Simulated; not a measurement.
# LaMg3 (Fm-3m): relaxation of cell and ions, by script

What cell does LaMg3 (Fm-3m) relax to? The task is a relaxation of cell and ions, for LaMg3 (Fm-3m).

All numbers are computed with an electronic-structure code through its Python package. Level of theory: DFT r2SCAN, plane waves, PAW.

**Measured values to compare with.**

“Magnetic properties of the heavy fermion antiferromagnet CeMg3”, 2010, arxiv:1011.5414 reports, for a bulk crystal of LaMg3: lattice constant a 7.468 Å.

How close the calculation comes is told below.

## 1. The structure

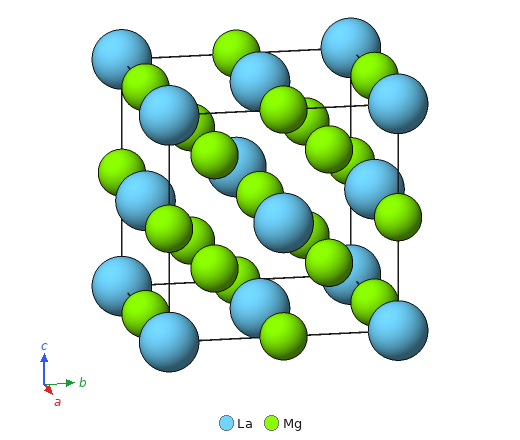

The structure that the script starts from, seen slightly off an axis (lanthanum blue, magnesium green). The cell is the conventional one. Atoms on cell faces are repeated.

The script holds or builds the structure itself.

## 2. The code

vcrelax.py reads:

```python
"""Relax cell and ions of LaMg3."""

import argparse
import warnings

import dft as az
from ase import Atoms
from ase.neighborlist import neighbor_list
import numpy as np

parser = argparse.ArgumentParser(description="Relax cell and ions of LaMg3.")
parser.add_argument("--xc", required=True, help="exchange-correlation functional")
parser.add_argument("--mesh", type=int, nargs=3, default=[6, 6, 6], help="k-point sampling")
parser.add_argument("--smearing-width", type=float, required=True, help="smearing width (eV)")
parser.add_argument("--force-tol", type=float, required=True, help="force threshold (eV/A)")
args = parser.parse_args()

def edges_and_angles(cell):
    cell = np.asarray(cell)
    a, b, c = np.linalg.norm(cell, axis=1)
    cosines = cell[1] @ cell[2] / (b * c), cell[0] @ cell[2] / (a * c), cell[0] @ cell[1] / (a * b)
    return (a, b, c, *np.degrees(np.arccos(cosines)))

warnings.simplefilter("ignore", az.DeckWarning)

cell = (
    az.Lattice.fcc(7.493)
    .space_group(225)
    .atom("La", (0.0, 0.0, 0.0))
    .atom("Mg", (0.5, 0.0, 0.0))
    .atom("Mg", (0.25, 0.75, 0.75))
    .primitive()
)

# every cell quantity that the symmetry leaves free
setup = cell.calculation()
setup = setup.functional(args.xc)
setup = setup.pseudopotentials("paw")
setup = setup.kpoints(mesh=args.mesh)
setup = setup.occupations(az.OccupationsMethod.FERMI_DIRAC, width=args.smearing_width)
setup = setup.relax(force_tolerance=args.force_tol, cell=True, stress_tolerance=0.01)
steps = []


def follow(event):
    if event["event"] != "relax_step":
        return
    row = event["data"]
    steps.append(row)
    print(f"step {row['step']:3d}  E = {row['lagrangian_ev']:.5f} eV  largest force component = {row['allowed_force_max_ev_ang']:.4f} eV/A  P = {row['pressure_gpa']:.3f} GPa")


result = setup.session().plan(threads=1).execute(on_event=follow)
r = result.report

first, last = steps[0], steps[-1]
symbols = [site.symbol for site in result.lattice.sites]
print(f"energy gained {first['lagrangian_ev'] - last['lagrangian_ev']:.4f} eV in {len(steps) - 1} steps")
for label, vectors in (("before", first["cell_ang"]), ("after", result.lattice.cell_ang)):
    print(label, "a b c (A) {:.4f} {:.4f} {:.4f}  angles {:.2f} {:.2f} {:.2f}".format(*edges_and_angles(vectors)), f" V = {abs(np.linalg.det(vectors)):.3f} A^3")
print("final stress xx yy zz (GPa, compression positive):", np.round(np.diag(r["stress_gpa"]), 3) + 0.0)

change = np.array(last["positions_ang"]) @ np.linalg.inv(last["cell_ang"]) - np.array(first["positions_ang"]) @ np.linalg.inv(first["cell_ang"])
moved = np.linalg.norm(change @ np.array(last["cell_ang"]), axis=1)
print("displacement within the cell, strain taken out (A):", " ".join(f"{s}:{d:.3f}" for s, d in zip(symbols, moved)))

final = Atoms(symbols, positions=last["positions_ang"], cell=result.lattice.cell_ang, pbc=True)
i, j, d = neighbor_list("ijd", final, 4.5)
print("neighbours within 1.15 times the shortest distance of each atom (A)")
for atom in range(len(final)):
    near = [m for m in np.argsort(d) if i[m] == atom]
    shell = [m for m in near if d[m] < 1.15 * d[near[0]]]
    print(f"{symbols[atom]}{atom} ({len(shell)}):", ", ".join(f"{symbols[j[m]]} {d[m]:.3f}" for m in shell))

print("atom   start x y z (A)              end x y z (A)")
for symbol, a, b in zip(symbols, first["positions_ang"], last["positions_ang"]):
    print(f"{symbol:3s}", " ".join(f"{v:8.4f}" for v in a), "  ", " ".join(f"{v:8.4f}" for v in b))

for key in ("converged", "n_iterations", "n_electrons", "n_kpoints", "n_pw", "n_symmetry_ops", "free_energy_ev", "fermi_energy_ev"):
    print(f"{key:18s} {r[key]}")
```

## 3. The calls as engine input

The package turns the script's settings into the engine's input:

```yaml
crystal:
  lattice:
    bravais: fcc
    a: 7.493
  space_group: 225
  atoms:
    - { symbol: La, position: [0.0, 0.0, 0.0] }
    - { symbol: Mg, position: [0.5, 0.0, 0.0] }
    - { symbol: Mg, position: [0.25, 0.75, 0.75] }
  reduce_to_primitive: true
kpoints:
  mp_grid:
    grid: [6, 6, 6]
hamiltonian:
  xc: r2scan
  pseudopotentials:
    kind: paw
scf:
  occupations:
    method: fermi_dirac
    width: 0.1
relax:
  f_tol: 0.02
  cell:
    stress_tol: 0.01
```

## 4. Running it

The run is started by

```bash
$ python vcrelax.py --xc r2SCAN --smearing-width 0.1 --force-tol 0.02
```

Log:

```text
step   1  E = -12044.54898 eV  largest force component = 0.0000 eV/A  P = 0.111 GPa
step   2  E = -12044.54903 eV  largest force component = 0.0000 eV/A  P = 0.004 GPa
step   3  E = -12044.54910 eV  largest force component = 0.0000 eV/A  P = 0.003 GPa
energy gained 0.0001 eV in 2 steps
before a b c (A) 5.2984 5.2984 5.2984  angles 60.00 60.00 60.00  V = 105.174 A^3
after a b c (A) 5.3033 5.3033 5.3033  angles 60.00 60.00 60.00  V = 105.466 A^3
final stress xx yy zz (GPa, compression positive): [0.003 0.003 0.003]
displacement within the cell, strain taken out (A): La:0.000 Mg:0.000 Mg:0.000 Mg:0.000
neighbours within 1.15 times the shortest distance of each atom (A)
La0 (8): Mg 3.248, Mg 3.248, Mg 3.248, Mg 3.248, Mg 3.248, Mg 3.248, Mg 3.248, Mg 3.248
Mg1 (8): Mg 3.248, Mg 3.248, Mg 3.248, Mg 3.248, Mg 3.248, Mg 3.248, Mg 3.248, Mg 3.248
Mg2 (8): La 3.248, Mg 3.248, Mg 3.248, La 3.248, Mg 3.248, La 3.248, La 3.248, Mg 3.248
Mg3 (8): La 3.248, Mg 3.248, Mg 3.248, Mg 3.248, La 3.248, La 3.248, La 3.248, Mg 3.248
atom   start x y z (A)              end x y z (A)
La    0.0000   0.0000   0.0000      0.0000   0.0000  -0.0000
Mg    3.7465   3.7465   3.7465      3.7500   3.7500   3.7500
Mg    1.8733   1.8733   1.8733      1.8750   1.8750   1.8750
Mg    5.6198   5.6197   5.6197      5.6250   5.6250   5.6250
converged          True
n_iterations       5
n_electrons        41.0
n_kpoints          16
n_pw               2685
n_symmetry_ops     48
free_energy_ev     -12044.54910370711
fermi_energy_ev    7.473878434510488
```

Wall time 8.7 s (1 thread of Intel Xeon 6975P-C (Granite Rapids), shared host); peak memory 0.88 GiB.

## 5. What the engine kept of the run

From the engine's report, whether the script printed it or not:

| item | value |
| --- | --- |
| SCF cycles in all | 16 |
| k-points solved | 16 |
| plane waves | 2685 |
| bands | 25 |
| valence electrons | 41 |
| free energy (eV) | -12044.54910 |
| Fermi level (eV) | 7.474 |
| pressure (GPa; positive when compressed) | 0.00 |

## 6. Path of the relaxation

Step by step:

```
step  energy from step 1 (eV/cell)  largest force component (eV/Å)  pressure (GPa)  volume (Å³)
   1                        0.0000                          0.0000            0.11       105.17
   2                       -0.0001                          0.0000            0.00       105.47
   3                       -0.0001                          0.0000            0.00       105.47
```

Step 1 is the start. Step 3 repeats the geometry before it on a plane-wave basis chosen anew for that cell, so its energy need not be comparable with the rows above.

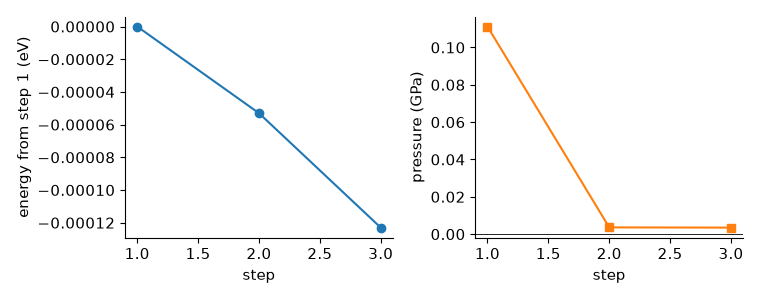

Energy and pressure along the relaxation.

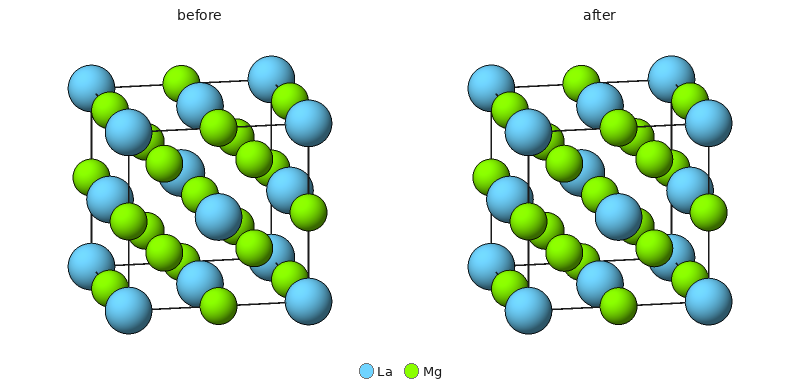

Before and after, at one scale. The change is too small to see at this scale.

Lengths and angles in the start's conventional setting:

|  | before | after | change |
| --- | --- | --- | --- |
| a (Å) | 7.493 | 7.500 | +0.1 % |
| b (Å) | 7.493 | 7.500 | +0.1 % |
| c (Å) | 7.493 | 7.500 | +0.1 % |
| volume (Å³/atom) | 26.29 | 26.37 | +0.3 % |
| shortest distance (Å) | 3.245 | 3.248 | +0.1 % |
| space group (0.01 Å) | Fm-3m | Fm-3m | same |

The run keeps the 48 symmetry operations of the start, so it could not have lowered the symmetry.

## 7. Results

| quantity | value |
| --- | --- |
| free energy | -12044.5491 eV (-3011.1373 eV/atom) |
| moves of the relaxation | 1 |
| energy gained (ahead of the last change of basis) | 0.0 meV/atom |
| last largest force component | 0.0000 eV/Å |
| relaxed conventional cell | a = 7.500 Å, b = 7.500 Å, c = 7.500 Å, α = 90.00°, β = 90.00°, γ = 90.00° |
| space group at the end | Fm-3m |

In words: Against the measured lattice constant a of LaMg3, 7.468 Å (“Magnetic properties of the heavy fermion antiferromagnet CeMg3”, 2010, arxiv:1011.5414), the calculated 7.500 Å is off by +0.4 %. That is the cell relaxed with r2SCAN, without thermal expansion or zero-point motion. Over 1 move the cell grew by 0.3 % in volume, and the space group stayed Fm-3m. Forces vanish by symmetry, so the ions can't move, and the end may be a saddle. For a metal this k-point mesh is coarse: on a finer one energies can move by several to tens of meV an atom and pressures by half a GPa or more, differences at one mesh by less. The zero of the levels is a convention of the potentials, so an absolute Fermi energy is no work function. Energies along a relaxation are free energies. Rows at an unchanged volume are solved on a plane-wave basis chosen afresh for that cell, so the energy jumps there and such rows are no steps of the walk. Edges and angles that the script prints are those of the cell as typed, here a primitive one.
